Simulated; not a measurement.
Molecular dynamics of AuPClF3

- system: AuPClF3
- method: RKS BLYP/def2-SVP

The geometry comes from this level: PBE0-D4/def2-TZVP. Figures and captions count atoms from 1; the log counts them from 0 in places.

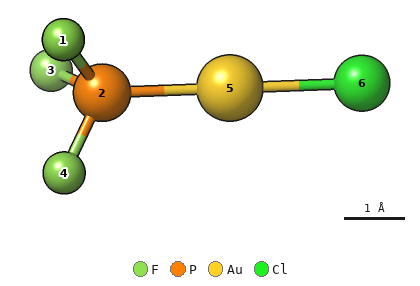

The structure as given in the input (ball-and-stick view, seen at a tilt; atoms are numbered from 1 in the order of the input). Sticks mark near contacts.

**Summary**

```csv
quantity,value
outcome,finished
mean temperature over the second half,873 K
trajectory,"20 steps, 20 fs"
ensemble,nvt_langevin
temperature in the input,1000 K
time step,1 fs
potential energy (last step),−33644.5380 eV
SCF solution under orbital rotations (last step),stable
largest force (length of the vector) (last step),3.825 eV/Å
dipole moment (last step),2.24 D
hardware,"4 threads of Arm Neoverse V2, 23 GiB of memory available, shared host"
wall time,21 s (CPU time 76 s)
peak memory,0.16 GiB
```

**Remarks**

So short a trajectory is not equilibrated. The logged temperature at the start can lie below the typed one, since it is counted over all degrees of freedom.

**The input**
```yaml
crystal:
  periodic: [false, false, false]
  atoms:
    - {symbol: F, position_ang: [0.612302, -1.192637, 1.479117]}
    - {symbol: P, position_ang: [0.402327, -0.613232, 0.064843]}
    - {symbol: F, position_ang: [-0.085185, -1.879635, -0.669007]}
    - {symbol: F, position_ang: [1.865246, -0.572654, -0.423206]}
    - {symbol: Au, position_ang: [-0.784457, 1.194779, -0.127207]}
    - {symbol: Cl, position_ang: [-2.010232, 3.063369, -0.324541]}
basis:
  gaussian: {orbitals: def2-SVP}
hamiltonian: {xc: {name: BLYP}}
md: {timestep: 1 fs, n_steps: 20, ensemble: nvt_langevin, temperature: 1000, initial_velocities: maxwell_boltzmann, friction: 0.01, seed: 591}
```

Launch command:
```bash
dft run in.yaml --threads 4 --pin off --events-out ev --progress --plain --max-ram 10444MiB
```

**Output**
```
Functional definition: BLYP
  name "BLYP"
  cite "Becke, Phys. Rev. A 38, 3098 (1988) doi:10.1103/PhysRevA.38.3098"
  cite "Lee, Yang & Parr, Phys. Rev. B 37, 785 (1988) doi:10.1103/PhysRevB.37.785"
  parameter beta = 0.0042
  parameter a = 0.04918
  parameter b = 0.132
  parameter c = 0.2533
  parameter d = 0.349
  exchange = b88_x(beta = beta)
  correlation = lyp_c(a = a, b = b, c = c, d = d)
1166 factors; their error is unknown
mean field evaluation 1: about -33640.5150 eV, gradient 5.2e1 eV
mean field evaluation 2: about -33619.6912 eV, gradient 1.1e2 eV
mean field evaluation 4: about -33645.0053 eV, gradient 4.9e0 eV
mean field evaluation 8: about -33645.0657 eV, gradient 2.1e-1 eV
mean field evaluation 16: about -33645.0148 eV, gradient 3.2e-5 eV
mean field -33645.01480103 eV, -1236.4314885276 hartree, gradient 3.2e-5 eV, S^2 0.000000; 0 other end points of the search recorded, 0 dependent functions left out
the calculation of the forces begins
reference -33645.01510608 eV, -1236.4314997381 hartree; 39, 39 occupied and 71, 71 virtual orbitals, 1166 factors
md step     0: t =     0.00 fs  T =   833.3 K  F+E_penalty+E_count = -33645.01480103 eV  E_kin = 0.646300 eV  (26 SCF iters)
these checks for a lower state are left out or cut short: starts, cluster_reference, orbital_swaps, neighbouring_geometries, increment
1166 factors; their error is unknown
mean field -33645.05103797 eV, -1236.4328202108 hartree, gradient 9.0e-5 eV, S^2 0.000000; 0 other end points of the search recorded, 0 dependent functions left out
[... from here on the field's lines of each further geometry are left out, up to the last ...]
md step     1: t =     1.00 fs  T =   892.9 K  F+E_penalty+E_count = -33645.05103797 eV  E_kin = 0.692487 eV  (26 SCF iters)
md step     2: t =     2.00 fs  T =   958.4 K  F+E_penalty+E_count = -33645.07822668 eV  E_kin = 0.743332 eV  (26 SCF iters)
md step     3: t =     3.00 fs  T =   993.8 K  F+E_penalty+E_count = -33645.09500554 eV  E_kin = 0.770738 eV  (26 SCF iters)
md step     4: t =     4.00 fs  T =  1071.7 K  F+E_penalty+E_count = -33645.10356913 eV  E_kin = 0.831150 eV  (26 SCF iters)
md step     5: t =     5.00 fs  T =  1227.1 K  F+E_penalty+E_count = -33645.10003508 eV  E_kin = 0.951659 eV  (27 SCF iters)
md step     6: t =     6.00 fs  T =  1205.8 K  F+E_penalty+E_count = -33645.07895352 eV  E_kin = 0.935162 eV  (27 SCF iters)
md step     7: t =     7.00 fs  T =  1257.1 K  F+E_penalty+E_count = -33645.04042382 eV  E_kin = 0.974971 eV  (28 SCF iters)
md step     8: t =     8.00 fs  T =  1231.9 K  F+E_penalty+E_count = -33644.98606631 eV  E_kin = 0.955429 eV  (27 SCF iters)
md step     9: t =     9.00 fs  T =  1155.3 K  F+E_penalty+E_count = -33644.92023797 eV  E_kin = 0.896023 eV  (27 SCF iters)
md step    10: t =    10.00 fs  T =   977.4 K  F+E_penalty+E_count = -33644.85349881 eV  E_kin = 0.758008 eV  (27 SCF iters)
md step    11: t =    11.00 fs  T =   957.4 K  F+E_penalty+E_count = -33644.79242663 eV  E_kin = 0.742536 eV  (26 SCF iters)
md step    12: t =    12.00 fs  T =   879.5 K  F+E_penalty+E_count = -33644.73375549 eV  E_kin = 0.682136 eV  (27 SCF iters)
md step    13: t =    13.00 fs  T =   859.0 K  F+E_penalty+E_count = -33644.68040622 eV  E_kin = 0.666217 eV  (27 SCF iters)
md step    14: t =    14.00 fs  T =   910.5 K  F+E_penalty+E_count = -33644.63413408 eV  E_kin = 0.706156 eV  (26 SCF iters)
md step    15: t =    15.00 fs  T =   818.3 K  F+E_penalty+E_count = -33644.59540621 eV  E_kin = 0.634608 eV  (29 SCF iters)
md step    16: t =    16.00 fs  T =   813.6 K  F+E_penalty+E_count = -33644.56555099 eV  E_kin = 0.630978 eV  (29 SCF iters)
md step    17: t =    17.00 fs  T =   862.3 K  F+E_penalty+E_count = -33644.54408771 eV  E_kin = 0.668742 eV  (29 SCF iters)
md step    18: t =    18.00 fs  T =   857.8 K  F+E_penalty+E_count = -33644.52955360 eV  E_kin = 0.665251 eV  (29 SCF iters)
md step    19: t =    19.00 fs  T =   821.2 K  F+E_penalty+E_count = -33644.52721105 eV  E_kin = 0.636873 eV  (31 SCF iters)
the calculation of the forces begins
reference -33644.53804856 eV, -1236.4139681976 hartree; 39, 39 occupied and 71, 71 virtual orbitals, 1166 factors
1166 factors; their error is unknown
mean field evaluation 160: about -33644.5377 eV, gradient 2.5e-5 eV
mean field -33644.53774588 eV, -1236.4139570744 hartree, gradient 2.5e-5 eV, S^2 0.000000; 1 other end points of the search recorded, 0 dependent functions left out
the calculation of the forces begins
reference -33644.53804856 eV, -1236.4139681976 hartree; 39, 39 occupied and 71, 71 virtual orbitals, 1166 factors
md step    20: t =    20.00 fs  T =   847.4 K  F+E_penalty+E_count = -33644.53774588 eV  E_kin = 0.657182 eV  (30 SCF iters)
```

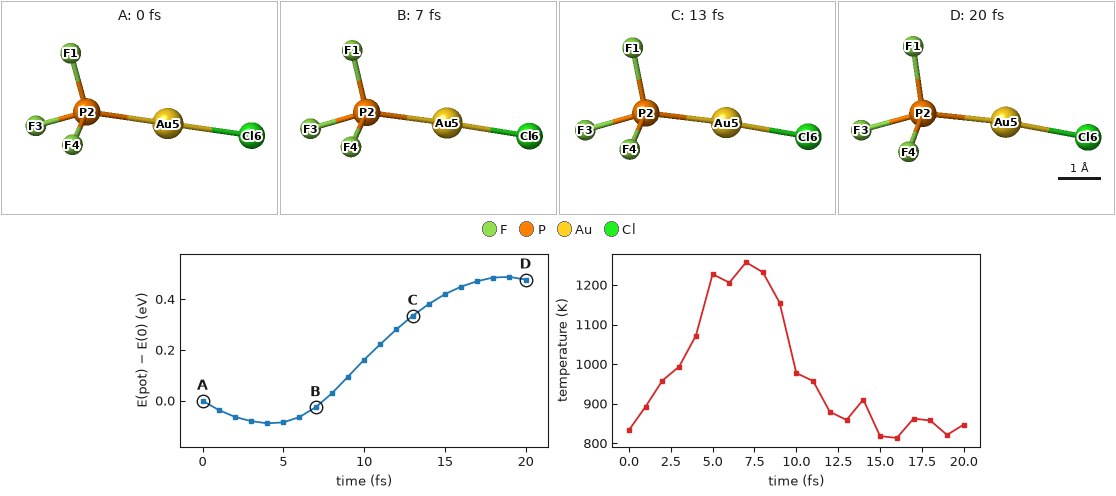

Frames of the molecular dynamics (ball-and-stick, seen at a tilt) above the curves, on which the letters mark them. The trajectory kept here has 21 frames over 20 fs. The temperature starts at 833 K, ranges from 814 to 1257 K and averages 873 K over the second half. The potential energy ends 0.477 eV above its first value. After an unweighted best fit of the last frame on the first, the root-mean-square displacement is 0.17 Å.

```
Total energy: -33644.53804856 eV, -1236.4139681976 hartree
Atom 0 at     0.603734    -1.066708     1.618233 Å, force     0.099139     0.082690    -2.540998 eV/Å
Atom 1 at     0.365803    -0.652400    -0.010260 Å, force     1.813077    -3.367052    -0.075313 eV/Å
Atom 2 at    -0.076638    -2.168864    -0.737718 Å, force     0.589752     2.766878     1.630737 eV/Å
Atom 3 at     1.884782    -0.622630    -0.739658 Å, force    -1.879154    -0.064436     1.417111 eV/Å
Atom 4 at    -0.787285     1.203941    -0.096250 Å, force    -0.013764    -0.515827    -0.445080 eV/Å
Atom 5 at    -1.977226     3.062793    -0.344710 Å, force    -0.609050     1.097747     0.013543 eV/Å
Dipole moment:     0.256180    -0.385258     0.058223 e Å
```

**Trajectory as extended XYZ (Å, eV, eV/Å), 21 frames, from step=0 to step=20**
```
6
Properties=species:S:1:pos:R:3:forces:R:3 step=0 time_fs=0.0 energy=-33645.01480 temperature=833.3
F     0.6123   -1.1926    1.4791    0.2917  -0.8464   2.1863
P     0.4023   -0.6132    0.0648   -1.1198   1.7046  -0.1823
F    -0.0852   -1.8796   -0.6690   -0.7898  -1.9105  -1.1428
F     1.8652   -0.5727   -0.4232    2.2332   0.1147  -0.7617
Au   -0.7845    1.1948   -0.1272   -0.1191   0.1817  -0.0191
Cl   -2.0102    3.0634   -0.3245   -0.4962   0.7559  -0.0803
6
Properties=species:S:1:pos:R:3:forces:R:3 step=1 time_fs=1.0 energy=-33645.05104 temperature=892.9
F     0.6118   -1.1836    1.4856    0.2765  -0.7519   1.8809
P     0.4018   -0.6085    0.0625   -1.2403   0.9662  -0.2703
F    -0.0868   -1.8917   -0.6763   -0.5946  -1.3325  -0.7642
F     1.8612   -0.5769   -0.4368    2.2174   0.1204  -0.7239
Au   -0.7843    1.1953   -0.1257   -0.1077   0.1569  -0.0386
Cl   -2.0065    3.0591   -0.3254   -0.5514   0.8409  -0.0839
6
Properties=species:S:1:pos:R:3:forces:R:3 step=2 time_fs=2.0 energy=-33645.07823 temperature=958.4
F     0.6122   -1.1739    1.4926    0.2597  -0.6625   1.5658
P     0.4020   -0.6044    0.0598   -1.2992   0.2585  -0.3602
F    -0.0882   -1.9051   -0.6849   -0.4001  -0.7647  -0.3928
F     1.8594   -0.5814   -0.4505    2.1361   0.1211  -0.6661
Au   -0.7842    1.1956   -0.1244   -0.0912   0.1237  -0.0601
Cl   -2.0035    3.0544   -0.3268   -0.6053   0.9239  -0.0867
6
Properties=species:S:1:pos:R:3:forces:R:3 step=3 time_fs=3.0 energy=-33645.09501 temperature=993.8
F     0.6131   -1.1646    1.5005    0.2427  -0.5722   1.2350
P     0.4018   -0.6015    0.0572   -1.2720  -0.3816  -0.4266
F    -0.0895   -1.9199   -0.6931   -0.2234  -0.2478  -0.0557
F     1.8587   -0.5854   -0.4648    1.9815   0.1170  -0.5827
Au   -0.7841    1.1958   -0.1230   -0.0694   0.0755  -0.0802
Cl   -2.0006    3.0496   -0.3282   -0.6594   1.0091  -0.0898
6
Properties=species:S:1:pos:R:3:forces:R:3 step=4 time_fs=4.0 energy=-33645.10357 temperature=1071.7
F     0.6136   -1.1561    1.5101    0.2226  -0.4662   0.8473
P     0.4009   -0.5996    0.0543   -1.1545  -0.9615  -0.4272
F    -0.0907   -1.9354   -0.7012   -0.0697   0.2066   0.2415
F     1.8586   -0.5885   -0.4804    1.7602   0.1082  -0.4697
Au   -0.7840    1.1961   -0.1216   -0.0588   0.0367  -0.1009
Cl   -1.9978    3.0460   -0.3297   -0.6998   1.0762  -0.0910
6
Properties=species:S:1:pos:R:3:forces:R:3 step=5 time_fs=5.0 energy=-33645.10004 temperature=1227.1
F     0.6133   -1.1474    1.5208    0.2036  -0.3585   0.4466
P     0.3992   -0.5975    0.0516   -0.9421  -1.5215  -0.4292
F    -0.0914   -1.9514   -0.7096    0.0652   0.6332   0.5177
F     1.8591   -0.5911   -0.4977    1.4651   0.1023  -0.3216
Au   -0.7839    1.1966   -0.1198   -0.0582   0.0099  -0.1219
Cl   -1.9952    3.0435   -0.3309   -0.7337   1.1346  -0.0915
6
Properties=species:S:1:pos:R:3:forces:R:3 step=6 time_fs=6.0 energy=-33645.07895 temperature=1205.8
F     0.6124   -1.1383    1.5321    0.1874  -0.2539   0.0533
P     0.3976   -0.5948    0.0488   -0.7266  -2.0610  -0.4091
F    -0.0917   -1.9677   -0.7173    0.1854   1.0326   0.7673
F     1.8596   -0.5927   -0.5153    1.1827   0.0987  -0.1745
Au   -0.7836    1.1975   -0.1178   -0.0628  -0.0073  -0.1454
Cl   -1.9919    3.0418   -0.3324   -0.7661   1.1909  -0.0916
6
Properties=species:S:1:pos:R:3:forces:R:3 step=7 time_fs=7.0 energy=-33645.04042 temperature=1257.1
F     0.6117   -1.1300    1.5438    0.1724  -0.1519  -0.3269
P     0.3964   -0.5918    0.0464   -0.5346  -2.5835  -0.3681
F    -0.0916   -1.9852   -0.7243    0.2972   1.4157   0.9945
F     1.8598   -0.5933   -0.5323    0.9325   0.0953  -0.0393
Au   -0.7832    1.1981   -0.1156   -0.0757  -0.0125  -0.1693
Cl   -1.9885    3.0406   -0.3348   -0.7917   1.2370  -0.0910
6
Properties=species:S:1:pos:R:3:forces:R:3 step=8 time_fs=8.0 energy=-33644.98607 temperature=1231.9
F     0.6110   -1.1235    1.5553    0.1534  -0.0470  -0.6964
P     0.3948   -0.5892    0.0437   -0.3195  -3.0910  -0.3068
F    -0.0913   -2.0042   -0.7308    0.3910   1.7734   1.1924
F     1.8599   -0.5943   -0.5492    0.6844   0.0966   0.0935
Au   -0.7826    1.1986   -0.1132   -0.0996  -0.0048  -0.1935
Cl   -1.9858    3.0393   -0.3369   -0.8098   1.2728  -0.0893
6
Properties=species:S:1:pos:R:3:forces:R:3 step=9 time_fs=9.0 energy=-33644.92024 temperature=1155.3
F     0.6096   -1.1186    1.5662    0.1367   0.0461  -1.0280
P     0.3928   -0.5874    0.0412   -0.0812  -3.5359  -0.2566
F    -0.0911   -2.0230   -0.7371    0.4629   2.0809   1.3572
F     1.8601   -0.5963   -0.5662    0.4306   0.1009   0.2300
Au   -0.7817    1.1990   -0.1108   -0.1236   0.0022  -0.2151
Cl   -1.9836    3.0379   -0.3383   -0.8255   1.3057  -0.0876
6
Properties=species:S:1:pos:R:3:forces:R:3 step=10 time_fs=10.0 energy=-33644.85350 temperature=977.4
F     0.6073   -1.1135    1.5753    0.1324   0.1060  -1.2836
P     0.3910   -0.5872    0.0385    0.1459  -3.8541  -0.2497
F    -0.0913   -2.0408   -0.7427    0.5201   2.3227   1.4851
F     1.8611   -0.5986   -0.5830    0.1731   0.1004   0.3687
Au   -0.7809    1.1994   -0.1088   -0.1299  -0.0143  -0.2345
Cl   -1.9810    3.0368   -0.3395   -0.8415   1.3392  -0.0859
6
Properties=species:S:1:pos:R:3:forces:R:3 step=11 time_fs=11.0 energy=-33644.79243 temperature=957.4
F     0.6047   -1.1083    1.5832    0.1320   0.1501  -1.5160
P     0.3894   -0.5888    0.0342    0.3356  -4.0565  -0.2139
F    -0.0916   -2.0573   -0.7474    0.5663   2.5001   1.5740
F     1.8624   -0.6002   -0.5998   -0.0579   0.0910   0.4927
Au   -0.7806    1.1998   -0.1071   -0.1251  -0.0478  -0.2553
Cl   -1.9789    3.0365   -0.3395   -0.8509   1.3630  -0.0816
6
Properties=species:S:1:pos:R:3:forces:R:3 step=12 time_fs=12.0 energy=-33644.73376 temperature=879.5
F     0.6033   -1.1038    1.5909    0.1243   0.1935  -1.7478
P     0.3873   -0.5913    0.0292    0.5309  -4.2091  -0.1524
F    -0.0921   -2.0731   -0.7513    0.6035   2.6432   1.6401
F     1.8638   -0.6015   -0.6165   -0.2850   0.0794   0.6102
Au   -0.7805    1.2002   -0.1056   -0.1291  -0.0710  -0.2758
Cl   -1.9779    3.0374   -0.3388   -0.8447   1.3640  -0.0743
6
Properties=species:S:1:pos:R:3:forces:R:3 step=13 time_fs=13.0 energy=-33644.68041 temperature=859.0
F     0.6029   -1.1000    1.5980    0.1126   0.2305  -1.9534
P     0.3850   -0.5947    0.0243    0.7473  -4.3151  -0.0998
F    -0.0919   -2.0884   -0.7533    0.6276   2.7563   1.6843
F     1.8661   -0.6036   -0.6331   -0.5264   0.0716   0.7303
Au   -0.7807    1.2005   -0.1042   -0.1363  -0.0874  -0.2966
Cl   -1.9776    3.0392   -0.3383   -0.8249   1.3441  -0.0649
6
Properties=species:S:1:pos:R:3:forces:R:3 step=14 time_fs=14.0 energy=-33644.63413 temperature=910.5
F     0.6036   -1.0959    1.6050    0.0961   0.2550  -2.1466
P     0.3823   -0.5999    0.0189    0.9773  -4.3474  -0.0450
F    -0.0910   -2.1024   -0.7547    0.6392   2.8291   1.7117
F     1.8690   -0.6062   -0.6497   -0.7760   0.0626   0.8517
Au   -0.7813    1.2006   -0.1028   -0.1377  -0.1152  -0.3176
Cl   -1.9773    3.0417   -0.3382   -0.7989   1.3158  -0.0542
6
Properties=species:S:1:pos:R:3:forces:R:3 step=15 time_fs=15.0 energy=-33644.59541 temperature=818.3
F     0.6045   -1.0915    1.6112    0.0806   0.2600  -2.3043
P     0.3790   -0.6066    0.0139    1.2186  -4.3058  -0.0205
F    -0.0898   -2.1149   -0.7551    0.6435   2.8683   1.7266
F     1.8728   -0.6084   -0.6661   -1.0392   0.0478   0.9788
Au   -0.7818    1.2007   -0.1015   -0.1327  -0.1564  -0.3367
Cl   -1.9764    3.0446   -0.3383   -0.7709   1.2861  -0.0439
6
Properties=species:S:1:pos:R:3:forces:R:3 step=16 time_fs=16.0 energy=-33644.56555 temperature=813.6
F     0.6044   -1.0870    1.6157    0.0737   0.2478  -2.4127
P     0.3756   -0.6141    0.0093    1.4384  -4.2049  -0.0280
F    -0.0879   -2.1261   -0.7538    0.6390   2.8802   1.7270
F     1.8768   -0.6109   -0.6823   -1.2898   0.0313   1.1030
Au   -0.7826    1.2011   -0.1004   -0.1127  -0.2192  -0.3545
Cl   -1.9753    3.0475   -0.3386   -0.7486   1.2648  -0.0348
6
Properties=species:S:1:pos:R:3:forces:R:3 step=17 time_fs=17.0 energy=-33644.54409 temperature=862.3
F     0.6042   -1.0824    1.6189    0.0703   0.2252  -2.4985
P     0.3724   -0.6226    0.0042    1.6086  -4.0528  -0.0248
F    -0.0858   -2.1368   -0.7512    0.6290   2.8703   1.7134
F     1.8800   -0.6140   -0.6983   -1.4984   0.0124   1.2087
Au   -0.7836    1.2016   -0.0993   -0.0840  -0.2971  -0.3738
Cl   -1.9746    3.0505   -0.3394   -0.7255   1.2420  -0.0251
6
Properties=species:S:1:pos:R:3:forces:R:3 step=18 time_fs=18.0 energy=-33644.52955 temperature=857.8
F     0.6042   -1.0770    1.6209    0.0703   0.1873  -2.5491
P     0.3691   -0.6322   -0.0006    1.7508  -3.8573  -0.0377
F    -0.0836   -2.1481   -0.7471    0.6187   2.8499   1.6929
F     1.8830   -0.6167   -0.7133   -1.6854  -0.0130   1.3029
Au   -0.7846    1.2023   -0.0983   -0.0614  -0.3723  -0.3953
Cl   -1.9750    3.0539   -0.3404   -0.6929   1.2055  -0.0137
6
Properties=species:S:1:pos:R:3:forces:R:3 step=19 time_fs=19.0 energy=-33644.52721 temperature=821.2
F     0.6045   -1.0716    1.6204    0.0785   0.1375  -2.5557
P     0.3666   -0.6422   -0.0050    1.8289  -3.6269  -0.0656
F    -0.0806   -2.1589   -0.7423    0.6058   2.8167   1.6659
F     1.8848   -0.6194   -0.7270   -1.8204  -0.0395   1.3749
Au   -0.7858    1.2031   -0.0973   -0.0390  -0.4454  -0.4186
Cl   -1.9757    3.0581   -0.3421   -0.6538   1.1576  -0.0010
6
Properties=species:S:1:pos:R:3:forces:R:3 step=20 time_fs=20.0 energy=-33644.53775 temperature=847.4
F     0.6037   -1.0667    1.6182    0.0991   0.0827  -2.5410
P     0.3658   -0.6524   -0.0103    1.8131  -3.3671  -0.0753
F    -0.0766   -2.1689   -0.7377    0.5898   2.7669   1.6307
F     1.8848   -0.6226   -0.7397   -1.8792  -0.0644   1.4171
Au   -0.7873    1.2039   -0.0963   -0.0138  -0.5158  -0.4451
Cl   -1.9772    3.0628   -0.3447   -0.6090   1.0977   0.0135
```
